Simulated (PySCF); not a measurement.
## Run report: C$_{12}$H$_{10}$I (charge +1), excited-state calculation

- system: C$_{12}$H$_{10}$I, charge +1, SMILES c1ccccc1[I+]c1ccccc1
- method: TDDFT (B3LYP)/def2-SVP, RKS, core potentials def2-svp (PySCF 2.14.0)

The geometry: force field.

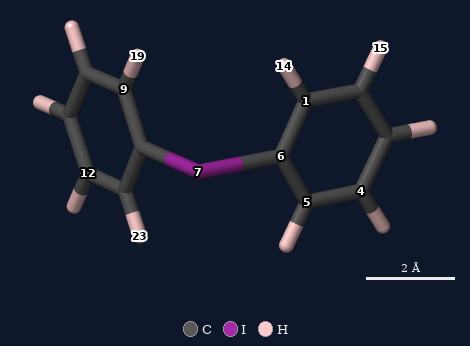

Fig. 1: The structure as given in the input (stick view, seen at a tilt; atoms are numbered from 1 in the order of the input). Bond lengths as drawn: C–C 1.39 Å, C–H 1.09 Å and C–I 2.12 Å.

## Key numbers

- outcome: converged
- total energy: −760.453101 hartree
- basis functions: 244
- HOMO: −11.10 eV
- LUMO: −6.02 eV
- lowest excitation: 4.21 eV
- hardware: 8 threads of Arm Neoverse V2, 24 GiB of memory available, shared host
- wall time: 16 min (CPU time 2 h)
- peak memory: 5.2 GiB

## Remarks

Further notes kept with the run: dipole of an ion depends on the origin.

## Input (run.py)
```python
from pyscf import gto, dft, tdscf

mol = gto.M(
    atom='''
C    2.198750   1.103580   0.439477
C    3.284108   0.863575  -0.402289
C    3.712463  -0.441158  -0.645676
C    3.064937  -1.523915  -0.051207
C    1.976632  -1.316112   0.795312
C    1.573731  -0.001197   1.011072
I   -0.084537   0.338259   2.283861
C   -1.643506   0.269967   0.852040
C   -2.015676   1.458683   0.230499
C   -3.038173   1.396321  -0.715433
C   -3.653041   0.179602  -1.009687
C   -3.257337  -0.990972  -0.362985
C   -2.237792  -0.960813   0.587702
H    1.864283   2.123736   0.635792
H    3.797021   1.708835  -0.866156
H    4.565281  -0.616372  -1.304826
H    3.406631  -2.543723  -0.240815
H    1.470972  -2.161075   1.265917
H   -1.535950   2.410144   0.466521
H   -3.354374   2.311385  -1.220796
H   -4.454457   0.143794  -1.750583
H   -3.744742  -1.940829  -0.593037
H   -1.929305  -1.874303   1.099068
''',
    charge=1,
    max_memory=12400,
    spin=0,
    verbose=4,
    basis='def2-svp',
    ecp={'I': 'def2-svp'},
)

myscf = dft.RKS(mol)
myscf.xc = 'b3lyp'
myscf.conv_tol = 1e-09
myscf.grids.level = 4
myscf.kernel()

energy = myscf.e_tot
print(f'total energy: {energy:.8f} hartree')

td = myscf.TDDFT()
td.nstates = 12
td.kernel()
td.analyze()
roots = td.e * 27.211386
osc = td.oscillator_strength()
print('state   eV      nm      f')
for i, (w, f) in enumerate(zip(roots, osc), 1):
    print('%3d %9.4f %8.1f %9.5f' % (i, w, 1239.842 / w, f))
```

Launch command:
```bash
OMP_NUM_THREADS=8 python run.py
```

## Log
```
PySCF version 2.14.0

[INPUT] num. atoms = 23
[INPUT] num. electrons = 106
[INPUT] charge = 1
[INPUT] spin (= nelec alpha-beta = 2S) = 0
[INPUT] symmetry False subgroup None
[INPUT] Mole.unit = angstrom
[INPUT] Symbol           X                Y                Z      unit          X                Y                Z       unit  Magmom
[INPUT]  1 C      2.198750000000   1.103580000000   0.439477000000 AA    4.155035316387   2.085463956548   0.830491168045 Bohr   0.0
[INPUT]  2 C      3.284108000000   0.863575000000  -0.402289000000 AA    6.206064683493   1.631920238021  -0.760216032925 Bohr   0.0
[INPUT]  3 C      3.712463000000  -0.441158000000  -0.645676000000 AA    7.015538317581  -0.833667797661  -1.220150805205 Bohr   0.0
[INPUT]  4 C      3.064937000000  -1.523915000000  -0.051207000000 AA    5.791891519046  -2.879781987117  -0.096767205661 Bohr   0.0
[INPUT]  5 C      1.976632000000  -1.316112000000   0.795312000000 AA    3.735293129051  -2.487091229254   1.502921863580 Bohr   0.0
[INPUT]  6 C      1.573731000000  -0.001197000000   1.011072000000 AA    2.973920583738  -0.002262002171   1.910649172216 Bohr   0.0
[INPUT]  7 I     -0.084537000000   0.338259000000   2.283861000000 AA   -0.159751777392   0.639216869169   4.315871796575 Bohr   0.0
[INPUT]  8 C     -1.643506000000   0.269967000000   0.852040000000 AA   -3.105776224079   0.510163692670   1.610122247174 Bohr   0.0
[INPUT]  9 C     -2.015676000000   1.458683000000   0.230499000000 AA   -3.809075595859   2.756511372559   0.435579981986 Bohr   0.0
[INPUT] 10 C     -3.038173000000   1.396321000000  -0.715433000000 AA   -5.741314889048   2.638664271979  -1.351972430476 Bohr   0.0
[INPUT] 11 C     -3.653041000000   0.179602000000  -1.009687000000 AA   -6.903247011807   0.339398591424  -1.908031901534 Bohr   0.0
[INPUT] 12 C     -3.257337000000  -0.990972000000  -0.362985000000 AA   -6.155474825412  -1.872665677112  -0.685942237325 Bohr   0.0
[INPUT] 13 C     -2.237792000000  -0.960813000000   0.587702000000 AA   -4.228814003743  -1.815673426922   1.110595822859 Bohr   0.0
[INPUT] 14 H      1.864283000000   2.123736000000   0.635792000000 AA    3.522984288683   4.013279400879   1.201472752189 Bohr   0.0
[INPUT] 15 H      3.797021000000   1.708835000000  -0.866156000000 AA    7.175329779222   3.229230142071  -1.636797621149 Bohr   0.0
[INPUT] 16 H      4.565281000000  -0.616372000000  -1.304826000000 AA    8.627130771681  -1.164774270850  -2.465763780212 Bohr   0.0
[INPUT] 17 H      3.406631000000  -2.543723000000  -0.240815000000 AA    6.437599597453  -4.806939806757  -0.455074396687 Bohr   0.0
[INPUT] 18 H      1.470972000000  -2.161075000000   1.265917000000 AA    2.779734216904  -4.083839884644   2.392236426431 Bohr   0.0
[INPUT] 19 H     -1.535950000000   2.410144000000   0.466521000000 AA   -2.902524841026   4.554512080764   0.881596921358 Bohr   0.0
[INPUT] 20 H     -3.354374000000   2.311385000000  -1.220796000000 AA   -6.338848179362   4.367884618428  -2.306970093965 Bohr   0.0
[INPUT] 21 H     -4.454457000000   0.143794000000  -1.750583000000 AA   -8.417703763652   0.271731278356  -3.308122428319 Bohr   0.0
[INPUT] 22 H     -3.744742000000  -1.940829000000  -0.593037000000 AA   -7.076536787156  -3.667635264613  -1.120677511734 Bohr   0.0
[INPUT] 23 H     -1.929305000000  -1.874303000000   1.099068000000 AA   -3.645858060754  -3.541919344451   2.076937512273 Bohr   0.0

nuclear repulsion = 867.653742723553
number of shells = 112
number of NR pGTOs = 419
number of NR cGTOs = 244
basis = def2-svp
ecp = {'I': 'def2-svp'}

******** <class 'pyscf.dft.rks.RKS'> ********
method = RKS
initial guess = minao
damping factor = 0
level_shift factor = 0
DIIS = <class 'pyscf.scf.diis.CDIIS'>
diis_start_cycle = 1
diis_space = 8
diis_damp = 0
SCF conv_tol = 1e-09
SCF conv_tol_grad = None
SCF max_cycles = 50
direct_scf = True
direct_scf_tol = 1e-13
XC library pyscf.dft.libxc version 7.0.0
    S. Lehtola, C. Steigemann, M. J.T. Oliveira, and M. A.L. Marques.,  SoftwareX 7, 1–5 (2018)
XC functionals = b3lyp
    P. J. Stephens, F. J. Devlin, C. F. Chabalowski, and M. J. Frisch.,  J. Phys. Chem. 98, 11623 (1994)
radial grids:
    Treutler-Ahlrichs [JCP 102, 346 (1995); DOI:10.1063/1.469408] (M4) radial grids

becke partition: Becke, JCP 88, 2547 (1988); DOI:10.1063/1.454033
pruning grids: <function nwchem_prune>
grids dens level: 4
symmetrized grids: False
atomic radii adjust function: <function treutler_atomic_radii_adjust>
small_rho_cutoff = 0
Set gradient conv threshold to 3.16228e-05
Initial guess from minao.
tot grids = 531968
init E= -731.257146428747
  HOMO = -0.563498309207812  LUMO = -0.55973276347764  gap/eV = 0.10247
cycle= 1 E= -754.745392661118  delta_E= -23.5  |g|= 4.24  |ddm|= 12.9
  HOMO = -0.157159391328978  LUMO = -0.14335216737353  gap/eV = 0.37571
cycle= 2 E= -628.832899924534  delta_E=  126  |g|= 11.8  |ddm|= 53.6
  HOMO = -0.37966589462237  LUMO = -0.301865040727067  gap/eV = 2.11707
cycle= 3 E= -759.980089716138  delta_E= -131  |g|= 1.44  |ddm|= 52.8
  HOMO = -0.392502867964143  LUMO = -0.297475531141977  gap/eV = 2.58583
cycle= 4 E= -759.909980280521  delta_E= 0.0701  |g|= 1.49  |ddm|= 3.65
  HOMO = -0.397113807145793  LUMO = -0.258497951823486  gap/eV = 3.77193
cycle= 5 E= -760.37101428976  delta_E= -0.461  |g|= 0.487  |ddm|= 1.68
  HOMO = -0.42735666320839  LUMO = -0.223472181824321  gap/eV = 5.54798
cycle= 6 E= -760.443481346753  delta_E= -0.0725  |g|= 0.19  |ddm|= 0.974
  HOMO = -0.402125702796983  LUMO = -0.210425580420546  gap/eV = 5.21643
cycle= 7 E= -760.450714562204  delta_E= -0.00723  |g|= 0.0898  |ddm|= 0.325
  HOMO = -0.407608130770196  LUMO = -0.218608884726546  gap/eV = 5.14293
cycle= 8 E= -760.45282760847  delta_E= -0.00211  |g|= 0.0314  |ddm|= 0.137
  HOMO = -0.40796991673094  LUMO = -0.221504910961174  gap/eV = 5.07397
cycle= 9 E= -760.453098149541  delta_E= -0.000271  |g|= 0.00349  |ddm|= 0.0483
  HOMO = -0.407785148162848  LUMO = -0.221164398435869  gap/eV = 5.07821
cycle= 10 E= -760.45310083919  delta_E= -2.69e-06  |g|= 0.00148  |ddm|= 0.00566
  HOMO = -0.407742919407555  LUMO = -0.221083844756597  gap/eV = 5.07925
cycle= 11 E= -760.453101392237  delta_E= -5.53e-07  |g|= 0.00036  |ddm|= 0.00196
  HOMO = -0.407753571691158  LUMO = -0.221094281481562  gap/eV = 5.07926
cycle= 12 E= -760.453101417586  delta_E= -2.53e-08  |g|= 0.000178  |ddm|= 0.000548
  HOMO = -0.407756241150884  LUMO = -0.221093624436739  gap/eV = 5.07935
cycle= 13 E= -760.453101425454  delta_E= -7.87e-09  |g|= 6.6e-05  |ddm|= 0.000251
  HOMO = -0.407753983402365  LUMO = -0.22109563405775  gap/eV = 5.07923
cycle= 14 E= -760.453101426351  delta_E= -8.97e-10  |g|= 3.44e-05  |ddm|= 9.19e-05
  HOMO = -0.407753902137429  LUMO = -0.221095525193146  gap/eV = 5.07923
cycle= 15 E= -760.453101426658  delta_E= -3.08e-10  |g|= 4.8e-06  |ddm|= 3.96e-05
  HOMO = -0.407754276675802  LUMO = -0.221095809351766  gap/eV = 5.07924
```

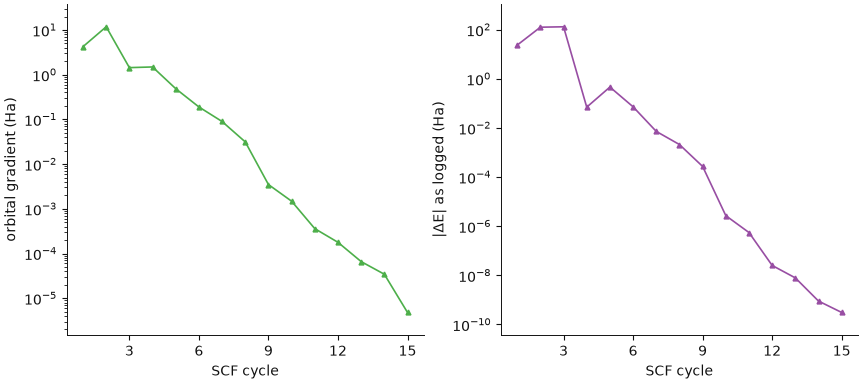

Fig. 2: Convergence of the self-consistent field: orbital gradient and size of the energy change against the SCF cycle. The residual comes down, with one marked jump up, by a factor of about 3, at step 2.

```
Extra cycle  E= -760.453101426655  delta_E= 3.64e-12  |g|= 6.61e-06  |ddm|= 1.25e-05
converged SCF energy = -760.453101426655
total energy: -760.45310143 hartree

******** <class 'pyscf.tdscf.rks.TDDFT'> for <class 'pyscf.dft.rks.RKS'> ********
nstates = 12 singlet
deg_eia_thresh = 1.000e-03
wfnsym = None
conv_tol = 1e-05
eigh lindep = 1e-12
eigh level_shift = 0
eigh max_cycle = 100

Excitation energies (eV)
[4.21178642 4.25383521 4.29221991 4.38479867 4.65020066 4.69976236
 4.91292937 4.998537   5.37521045 5.63796696 5.6852364  6.00122413]

** Singlet excitation energies and oscillator strengths **
      52 -> 55       -0.23238
      53 -> 54       -0.66458
      52 -> 54        0.64260
      53 -> 55        0.28729
      50 -> 55        0.18906
      51 -> 54       -0.67558
      50 -> 54        0.55513
      51 -> 55       -0.42752
      51 -> 57        0.10410
      52 -> 54       -0.28208
      53 -> 55        0.63260
      52 -> 55       -0.65364
      53 -> 54        0.22628
      50 -> 54       -0.42940
      51 -> 55       -0.55165
      50 -> 55        0.66390
      50 -> 56        0.12617
      51 -> 54        0.18092
      49 -> 54       -0.70453
      50 -> 58        0.21191
      51 -> 57        0.39117
      52 -> 59        0.21578
      53 -> 56       -0.49930
      50 -> 57        0.29929
      51 -> 58        0.32540
      52 -> 56        0.48464
      53 -> 59       -0.25321
      49 -> 55       -0.70472

** Transition electric dipole moments (AU) **
state          X           Y           Z        Dip. S.      Osc.
  1         0.0104      0.1114     -0.0164      0.0128      0.0013
  2         0.0000      0.0001      0.0003      0.0000      0.0000
  3         0.0080     -0.0329     -0.2179      0.0486      0.0051
  4        -0.1909      0.0161     -0.0094      0.0368      0.0040
  5        -0.0001     -0.0003      0.0000      0.0000      0.0000
  6        -0.0296     -0.3244      0.0478      0.1084      0.0125
  7         1.6575     -0.1397      0.0818      2.7734      0.3338
  8        -0.0067      0.0304      0.2017      0.0417      0.0051
  9        -0.0001      0.0000      0.0000      0.0000      0.0000
 10         0.0001     -0.0001     -0.0001      0.0000      0.0000
 11        -0.0071     -0.0843      0.0124      0.0073      0.0010
 12         0.0071      0.0784     -0.0116      0.0063      0.0009

WARN: ECP detected. Skipping calculation of transition velocity and magnetic dipole moments, which have not yet been implemented.

state   eV      nm      f
  1    4.2118    294.4   0.00132
  2    4.2538    291.5   0.00000
  3    4.2922    288.9   0.00511
  4    4.3848    282.8   0.00395
  5    4.6502    266.6   0.00000
  6    4.6998    263.8   0.01248
  7    4.9129    252.4   0.33382
  8    4.9985    248.0   0.00510
  9    5.3752    230.7   0.00000
 10    5.6380    219.9   0.00000
 11    5.6852    218.1   0.00102
 12    6.0012    206.6   0.00093
```

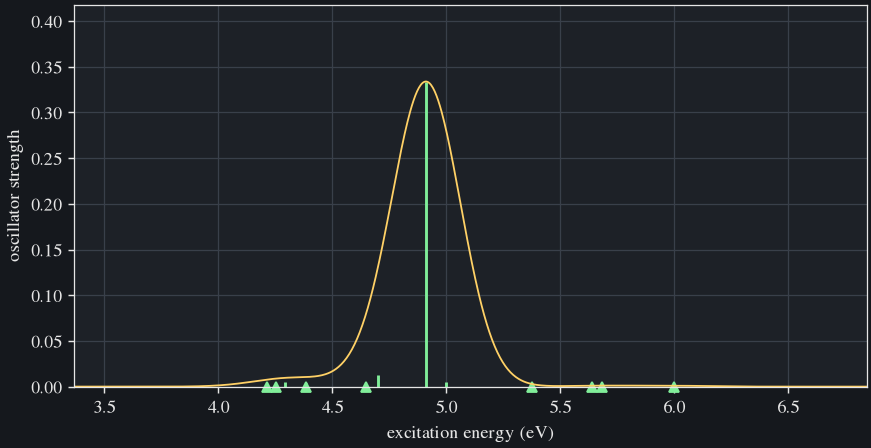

Fig. 3: Computed excitations as sticks (degenerate states added up, dark ones marked on the axis), with a Gaussian envelope of 0.35 eV full width at half maximum, scaled to the tallest. Of the 12 states the lowest lies at 4.21 eV (f = 0.001); the strongest line is at 4.91 eV, or 252 nm (f = 0.334).

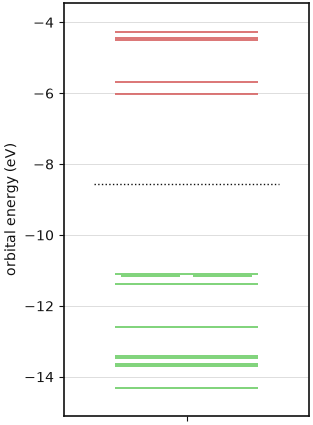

Fig. 4: Orbital energies near the frontier; the dotted line parts filled from empty levels, and levels within 0.02 eV of each other stand side by side. Highest filled −11.10 eV, lowest empty −6.02 eV, 5.08 eV apart.
